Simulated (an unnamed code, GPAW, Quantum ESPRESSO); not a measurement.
# Bands by layer and vacuum level of monolayer HgIBr, part 9 of 9

How far below the vacuum do the levels of monolayer HgIBr lie, and where along the normal do they sit? Spin–orbit coupling is left out of the bands unless a step names it.

unnamed code, Quantum ESPRESSO 7.5 and GPAW 26.7.0; DFT, LDA, plane-wave PAW, default files, scalar-relativistic (the session's first sound run).

So far. Step 4 (Layer-resolved bands, DOS and potential): The largest force component on a free atom is 0.070 eV/Å. The relaxation held a dispersion term that this run leaves out, so the two needn't agree; the term doesn't enter the levels.

## Step 10: GPAW with atomic orbitals (continued)

Level of this step: DFT, LDA, PAW datasets of GPAW, numerical atomic orbitals (LCAO), scalar-relativistic (GPAW).

From the valence-band maximum. Planar mean, electrostatic potential against z:

| z (Å) | planar mean, electrostatic potential (eV) |
| --- | --- |
| 0 | 6.60 |
| 1 | 6.94 |
| 2 | 6.94 |
| 3 | 6.94 |
| 4 | 6.94 |
| 5 | 6.94 |
| 6 | 6.84 |
| 7 | 3.65 |
| 8 | -3.48 |
| 9 | -6.02 |
| 10 | -1.72 |
| 11 | -6.31 |
| 12 | 5.44 |
| 13 | 6.25 |
| 14 | 6.26 |
| 15 | 6.26 |
| 16 | 6.26 |
| 17 | 6.26 |
| 18 | 6.26 |

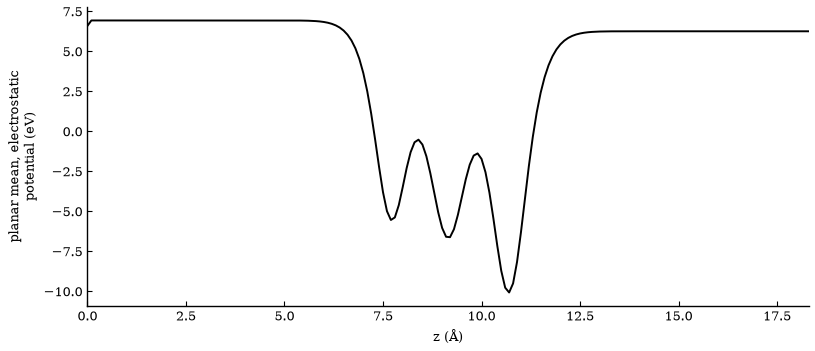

Planar mean, electrostatic potential against z.

The DOS has structure finer than the step of the table below, so its rows give means over 1 eV, whole bins alone (the curve runs from -15.1 to 7.92 eV). Peaks (eV: height): -13.7: 8.25, -11.7: 7.42, -6.3: 7.57, -5.7: 14.4, -5.2: 15.3, -2.1: 6.1, -0.4: 10.3.

DOS against E, zero at the valence-band maximum; means over each step:

| E (eV) | DOS (states/eV/cell) |
| --- | --- |
| -14 | 1.89 |
| -13 | 0.106 |
| -12 | 1.89 |
| -11 | 0.108 |
| -10 | 0 |
| -9 | 0 |
| -8 | 0 |
| -7 | 0.0538 |
| -6 | 5.67 |
| -5 | 4.27 |
| -4 | 1.62 |
| -3 | 0.774 |
| -2 | 3.20 |
| -1 | 2.93 |
| 0 | 3.47 |
| 1 | 0 |
| 2 | 0.00881 |
| 3 | 1.99 |
| 4 | 0.0509 |
| 5 | 1.24 |
| 6 | 1.47 |
| 7 | 1.40 |

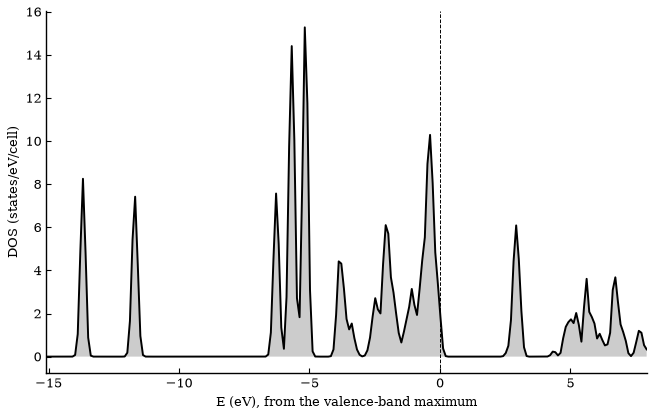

DOS, plotted against E.

Levels are drawn here with a half width of 0.08 eV, so heights of A(k,E) don't compare between steps with other widths.

## Step 11: Cross-check between programs

Same cell, functional and SCF mesh; potentials, basis and cutoffs are each program's own. Levels count from each run's own zero. The LCAO run uses a double-zeta polarised basis, which isn't converged: its levels can miss those of plane waves by tenths of an eV or more, filled ones included.

| quantity | unnamed code | QE | GPAW | GPAW LCAO |
| --- | --- | --- | --- | --- |
| ionisation potential, upper face (eV) | 6.54 | 6.54 | 6.55 | 6.26 |
| level at S (eV) | -2.02 | -2.04 | -2.03 | -2.09 |
| level at S (eV) | -0.73 | -0.73 | -0.73 | -0.69 |
| level at S (eV) | -0.34 | -0.34 | -0.34 | -0.32 |
| level at S (eV) | 0.00 | 0.00 | 0.00 | 0.00 |
| level at Γ (eV) | -0.66 | -0.66 | -0.67 | -0.63 |
| level at Γ (eV) | -0.64 | -0.64 | -0.64 | -0.63 |
| level at Γ (eV) | -0.22 | -0.22 | -0.23 | -0.26 |
| level at Γ (eV) | -0.10 | -0.10 | -0.09 | -0.10 |
| level at N (eV) | -2.01 | -2.02 | -2.01 | -2.02 |
| level at N (eV) | -1.42 | -1.43 | -1.42 | -1.41 |
| level at N (eV) | -0.45 | -0.45 | -0.46 | -0.45 |
| level at N (eV) | -0.31 | -0.31 | -0.30 | -0.28 |

## Step 12: Another try

In this try the input is made faulty on purpose, to show what that does.

This step: DFT, LDA, plane-wave PAW, default files, scalar-relativistic; changed: efield.dipole_correction = "dipole-correction", scf.max_iter = 80 (unnamed code).

Input file input.yaml:

```yaml
crystal:
  lattice:
    - [4.3630015119, 0.0, 0.0]
    - [1.456548428, 4.1126936271, 0.0]
    - [0.0, 0.0, 18.4009342896]
  atoms:
    - { symbol: I, position: [0.1255092868, 0.1255092868, 0.5814540468] }
    - { symbol: Hg, position: [0.8290508906, 0.8290508906, 0.4969841536] }
    - { symbol: Br, position: [0.5488310226, 0.5488310226, 0.4185630366] }
kpoints:
  mp_grid: { grid: [6, 6, 1] }
scf:
  occupations: { method: fermi_dirac, width: 0.02 }
  n_extra_bands: 8
  max_iter: 80
hamiltonian:
  xc: lda
  pseudopotentials: { kind: paw }
output:
  forces: true
  write_potential: true
  volumetric_format: []
  dos:
    projected: true
    de: 0.05
    e_range: [-30, 12]
    method: { smearing: { sigma: 0.12, scheme: gaussian } }
efield:
  axis: 3
  dipole-correction: true
```

On the command line:

```sh
$ dft run input.yaml --threads 8 --pin off --max-ram 14336MiB --backend cpu --events-out ev --progress --plain --runs-dir out
```

Numbers of over 12 decimals in the logs are rounded to 6 here.

Log:

```text
Error: YAML parse error: error: line 30 column 3: unknown field `dipole-correction`, expected one of axis, amplitude, dipole_correction, ramp_position, ramp_width
  --> <input>:30:3
   |
28 | efield:
29 |   axis: 3
30 |   dipole-correction: true
   |   ^ unknown field `dipole-correction`, expected one of axis, amplitude, dipole_correction, ramp_position, ramp_width
```

Wall time 0.02 s (8 threads of Arm Neoverse V2, shared host); peak memory 0.023 GiB.

The run ended with an error.

The program's message: “Error: YAML parse error: error: line 30 column 3: unknown field `dipole-correction`, expected one of axis, amplitude, dipole_correction, ramp_position, ramp_width”

A key was misspelt on purpose.

## Step 13: Results

```yaml
ionisation_potential: 6.54 eV (upper face; lower face 7.04 eV)
electron_affinity_kohn_sham: 4.08 eV (slab's lowest empty level against the upper vacuum)
```

The valence top of monolayer HgIBr lies 6.54 eV (upper face; lower face 7.04 eV) below the vacuum and the lowest empty level 4.08 eV below the vacuum of the upper face. The gap on the path is indirect, from S to Γ. The scalar-relativistic gap is 0.40 eV wider than in the crystal as given, the usual direction, since the bands that disperse along the stacking narrow in few sheets; relaxation of the sheet may add to it. At 21.2 eV the valence spectrum has its highest listed peaks within 10.2 eV at 0.4 eV (I 5p) and 2.0 eV (Br 4p). At 1486.7 eV the valence spectrum has its highest listed peaks within 13 eV at 0.4 eV (I 5p) and 5.5 eV (Hg 5d). The shell named is the one with most of the intensity, cross sections included, not always the one with most states there. The plane-wave programs agree on the ionisation potential, upper face to 0.01 eV. Over the 12 levels in this table, those of QE differ from the unnamed code's by 0.004 eV on average and 0.014 eV at most, matching each to the nearest level within 0.3 eV. Over the 12 levels in this table, those of GPAW differ from the unnamed code's by 0.003 eV on average and 0.007 eV at most, matching each to the nearest level within 0.3 eV. Over the 12 levels in this table, those of GPAW LCAO differ from the unnamed code's by 0.024 eV on average and 0.071 eV at most, matching each to the nearest level within 0.3 eV. The structure comes from a computed Materials Project entry, not from a measurement. The in-plane lattice is the parent's, not this functional's own, and band edges are sensitive to such strain. Semilocal functionals put filled localised shells such as Hg 5d too near the top of the filled states. Spin–orbit coupling is left out, which matters for the heavy atoms here. The affinity uses the Kohn–Sham gap, which is too small, so the true affinity is lower and the true ionisation potential usually higher.

[Logs are printed without paths, hosts, clocks, repeated set-up lines and the standing remarks that a program may print on its own settings, such as how far it seeks lower states.]

[Hosts, paths, dates, database ids (printed as entryN), source tags and the programs' standing remarks are cut or masked in the printed files.]

[Maps of the electrostatic potential energy from the unnamed code leave out the sawtooth potential of an applied field or a dipole correction, so their vacuum need not be flat; work functions include it.]
